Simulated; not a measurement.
Single-point calculation of MgO

- system: MgO (4 atoms in the cell)
- method: DFT PBE, scalar-relativistic, plane waves, PAW, PAW set soft_1, no spin polarisation

The structure derives from a Materials Project entry. Figures and captions count atoms from 1; the log counts them from 0 in places.

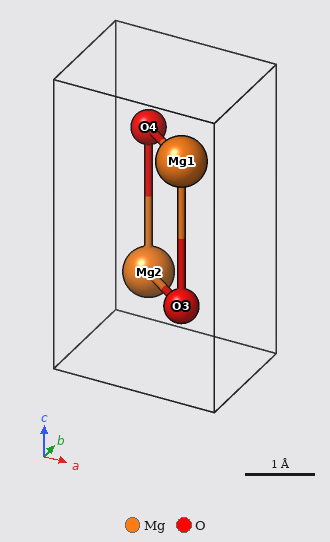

Fig. 1: The structure (ball-and-stick view of the cell of the calculation, seen slightly off an axis; atoms are numbered from 1 in the order of the input).

Summary

- outcome: converged
- space group (tolerance 0.01 Å): P6₃/mmc (194)
- electrons treated: 32
- free energy: −4987.9343 eV
- Fermi energy: 8.459 eV
- gap on the k-point mesh: 3.58 eV
- pressure: 11.97 GPa
- largest force (length of the vector): under 0.001 eV/Å
- hardware: 1 thread of Intel Xeon (Sapphire Rapids), 64 GiB of memory available, shared host
- wall time: 2.9 s
- peak memory: 0.39 GiB

The input
```yaml
crystal:
  lattice:
    - [3.3453, 0.0, 0.0]
    - [-1.67265, 2.8971147833, 0.0]
    - [0.0, 0.0, 4.3666]
  atoms:
    - { symbol: Mg, position: [0.6666666667, 0.3333333333, 0.75] }
    - { symbol: Mg, position: [0.3333333333, 0.6666666667, 0.25] }
    - { symbol: O, position: [0.6666666667, 0.3333333333, 0.25] }
    - { symbol: O, position: [0.3333333333, 0.6666666667, 0.75] }
basis:
  ecutwfc: 520.0
kpoints:
  mp_grid: { grid: [9, 9, 6] }
hamiltonian:
  xc: pbe
  pseudopotentials: { kind: paw, paw: { folder: soft_1 } }
scf:
  occupations: { method: gaussian, width: 0.05 }
output:
  forces: true
  stress: true
  eigenvalues: true
  write_density: true
  write_potential: true
  elf: true
  volumetric_format: npy
```

Launch command:
```bash
dft run input.yaml --threads 1 --pin off --max-ram 2048MiB --backend cpu --events-out ev --progress --plain --runs-dir out
```

What the program printed
```
Engine: dft, x86_64-unknown-linux-gnu
Pseudopotentials: kind: paw
Pseudopotential: Mg, paw, valence charge 10, recommended cutoff 420 eV (normal), [file]
Pseudopotential: O, paw, valence charge 6, recommended cutoff 420 eV (normal), [file]
Functional definition: PBE
  parameter kappa = 0.804
  parameter beta = 0.06672455060314922
  exchange = pbe_x(kappa = kappa, mu = beta*pi^2/3)
  correlation = pbe_c(beta = beta)
Crystal: 4 atoms, lattice volume = 42.320 Å³
Basis set: ecut = 520 eV, 1169 PW (Γ), exchange–correlation on 50×50×72 points (8 copies of the dense FFT grid, shifted against one another)
Bands: 20, of which v1, the nominal top of the filled ones, is band 16 counted from 1 (15 counted from 0)
Symmetry: 24 space group operations
Space group: P63/mmc (ITA 194), of the structure as read, at distance tolerance 3.5e-5 Å
k-points: 48 of 486
Non-local potential: Mg, projectors of the file, l = 0: 3, l = 1: 2, l = 2: 1
Non-local potential: O, projectors of the file, l = 0: 2, l = 1: 2, l = 2: 1
PAW form: soft (Blöchl's): semilocal exchange-correlation on the pseudo side does not see the compensation charge
PAW one-centre angular grid: Mg, 110 points (default); XC on 64 Gauss nodes
PAW one-centre angular grid: O, 110 points (default); XC on 64 Gauss nodes
Initial density: superposition of atomic densities (chi_scale 0.1, normalization cell, long waves kept (reshape's long-wave potential 0.00 eV rms))
Initial wavefunctions: pseudopotential atomic-orbital guess
Functional: x = pbe(κ = 0.804, μ = 0.2195149727645171), c = pbe(β = 0.06672455060314922)
SCF iter   1: F=—  HF=-4988.188135 eV  |F-HF|=—  |Δ(HF+E_count)|=         —  Δρ=7.26e-2  dr2=1.82e0  ethr=3.10e-3  ⟨swp⟩=6.0  Hψ=4801  notcnv=0
preconditioner: auto → Resta (q_TF=auto, 2.604 Å⁻¹)  ε∞=3.2  [insulator: Δε(μ)=3.775 eV  Ē_g=15.506 eV  σ=0.050 eV  W_gap=1.00  n_scr=20 (ndim 8)  ℏωp=22.8 eV  f_vac=0.000  D(μ)=0.00/eV (n_scr^D=0)  ε∞_Penn≈3.2]
SCF iter   2: F=—  HF=-4987.923831 eV  |F-HF|=—  |Δ(HF+E_count)|=   2.64e-1  Δρ=3.77e-2  dr2=4.99e-1  ethr=3.10e-3  ⟨swp⟩=2.6  Hψ=2157  notcnv=0
SCF iter   3: F=—  HF=-4987.934359 eV  |F-HF|=—  |Δ(HF+E_count)|=   1.05e-2  Δρ=1.15e-2  dr2=7.36e-2  ethr=1.56e-3  ⟨swp⟩=3.0  Hψ=1732  notcnv=0  defer=1
SCF iter   4: F=—  HF=-4987.931946 eV  |F-HF|=—  |Δ(HF+E_count)|=   2.41e-3  Δρ=4.28e-3  dr2=5.50e-3  ethr=2.30e-4  ⟨swp⟩=2.1  Hψ=1515  notcnv=0
SCF iter   5: F=—  HF=-4987.933326 eV  |F-HF|=—  |Δ(HF+E_count)|=   1.38e-3  Δρ=1.17e-3  dr2=4.35e-4  ethr=1.72e-5  ⟨swp⟩=2.0  Hψ=1428  notcnv=0
SCF iter   6: F=—  HF=-4987.934097 eV  |F-HF|=—  |Δ(HF+E_count)|=   7.71e-4  Δρ=1.43e-4  dr2=3.94e-6  ethr=1.36e-6  ⟨swp⟩=2.0  Hψ=1416  notcnv=0
SCF iter   7: F=—  HF=-4987.934282 eV  |F-HF|=—  |Δ(HF+E_count)|=   1.85e-4  Δρ=1.72e-5  dr2=7.32e-8  ethr=3.13e-10  ⟨swp⟩=9.0  Hψ=8031  notcnv=0
SCF iter   8: F=-4987.934283 eV  HF=-4987.934283 eV  |F-HF|=8.80e-10  |Δ(HF+E_count)|=   2.31e-7  Δρ=3.22e-6  dr2=3.21e-9  ethr=2.29e-10  ⟨swp⟩=5.9  Hψ=5771  notcnv=0
SCF 1 converged in 8 iterations: F = -4987.934283 eV  dr2 = 3.21e-9
  greatest PAW one-centre occupation: 1.000 electrons in one spin orbital (limit 2), on the Mg atom at site 1 (counted from 0), in its partial waves of l = 0
```

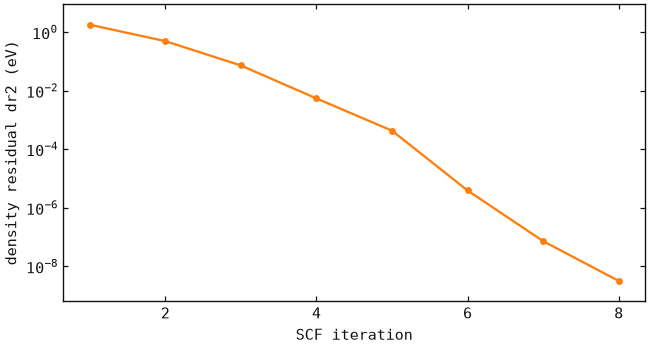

Fig. 2: Convergence of the self-consistent field: density residual dr2 against the SCF iteration. The residual falls at every step.

```
SCF converged after 8 iterations
Free energy (F): -4987.934283 eV
Harris-Foulkes:  -4987.934283 eV  (|F-HF|=8.80e-10)
Internal energy: -4987.934283 eV  (E = F + TS)
E sigma→0 (E₀):  -4987.934283 eV
Fermi energy:    8.458506 eV
--- Per-component energies (eV) ---
  E_band       = -633.053844
  E_kinetic    = 487.854815
  E_local      = -3763.275237  (includes V_loc(G=0)·N_el)
  E_nonlocal   = 494.492632
  E_hartree    = 1287.879178
  E_xc         = -201.247214
  E_vxc        = -257.766492  (∫ρ·V_xc dr)
  E_paw        = -926.205180  (= ΣΔE_a)
  E_vpaw       = -170.119591  (= ΣTr[D̂ρ^β])
  E_aug_tail   = 0.000330  (compensation charges beyond the density's cutoff)
  E_ewald      = -2367.433605
  E_smearing   = -0.000000  (= −TS)
  E_closure    = -0.000000  (closes the sum)
  Σ components = -4987.934283   (vs F -4987.934283, Δ=0.00e0)
--- Forces (eV/Å), atoms counted from 1 ---
  atom   1  Mg     0.00000000     0.00000000     0.00000000
  atom   2  Mg     0.00000000    -0.00000000     0.00000000
  atom   3  O      0.00000000     0.00000000     0.00000000
  atom   4  O     -0.00000000    -0.00000000     0.00000000
  max |Σ_I F_I| component: 9.25e-17 eV/Å
--- Stress (GPa, compression-positive) ---
       17.265091       0.000000       0.000000
       -0.000000      17.265091       0.000000
        0.000000       0.000000       1.382017
  P = ⅓ Tr σ = 11.9707 GPa (119.707 kbar)
--- Band table (eV; the first three rows and the last of 48) ---
  k-point 0: bands = ["-65.5247", "-65.5129", "-32.3425", "-32.2763", "-32.2763", "-32.2628", "-32.2533", "-32.2533", "-10.5014", "-9.1681", "2.6728", "4.9187", "4.9187", "5.6414", "5.6414", "6.6676", "10.2494", "16.2123", "18.4240", "20.0869"]
  k-point 1: bands = ["-65.5239", "-65.5136", "-32.3376", "-32.2747", "-32.2747", "-32.2685", "-32.2548", "-32.2548", "-10.4151", "-9.2602", "2.8386", "4.9636", "4.9636", "5.5893", "5.5893", "6.1507", "10.7939", "15.6693", "18.9634", "20.0079"]
  k-point 2: bands = ["-65.5218", "-65.5158", "-32.3237", "-32.2838", "-32.2705", "-32.2705", "-32.2590", "-32.2590", "-10.1770", "-9.5100", "3.3314", "5.0887", "5.0887", "5.1307", "5.4498", "5.4498", "11.9348", "14.5390", "20.0439", "20.0439"]
  k-point 47: bands = ["-65.5172", "-65.5172", "-32.3312", "-32.3312", "-32.2797", "-32.2797", "-32.2595", "-32.2595", "-9.3846", "-9.3846", "3.0082", "3.0082", "3.9252", "3.9252", "6.0725", "6.0725", "14.9090", "14.9090", "17.5209", "17.5209"]
```

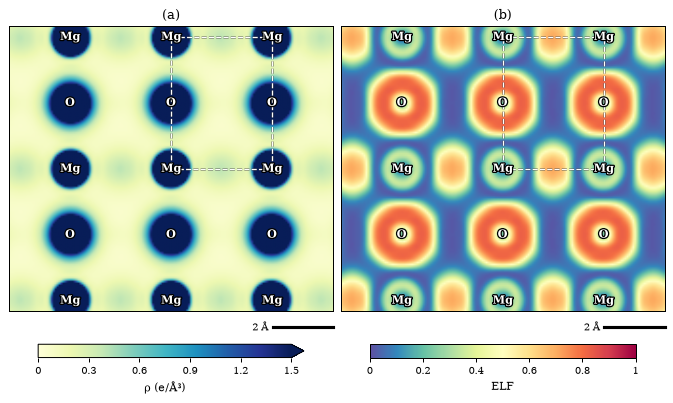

Fig. 3: (a) valence pseudo-density; (b) electron localisation function on the (100) plane of the conventional cell. Mg–O (2.18 Å): ρ at the midpoint is about 0.28 e/Å³; the ELF is about 0.35 at the midpoint. Away from the nuclei the density in this plane falls to 0.06 e/Å³ at its lowest. The fields are those of the smooth PAW valence density.

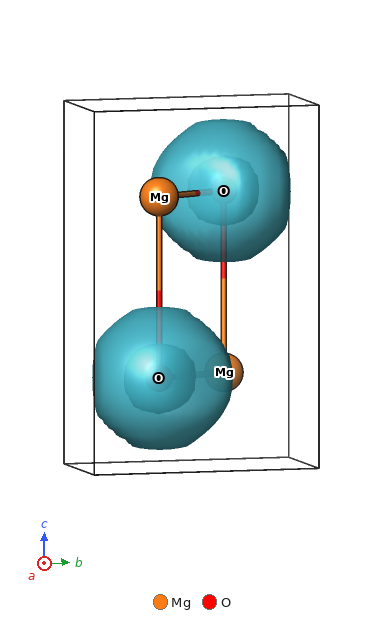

Fig. 4: Isosurface of the ELF at 0.75 (cyan), seen at an oblique angle. Only the valence region is drawn (cores and ρ < 0.01 e/Å³ removed). Sticks mark near contacts. The outline is the cell set on symmetry axes. Along the contacts the grid gives the following. Mg–O (1.93 Å): the ELF is about 0.35 at the midpoint. Mg–O (2.18 Å): the ELF is about 0.35 at the midpoint.
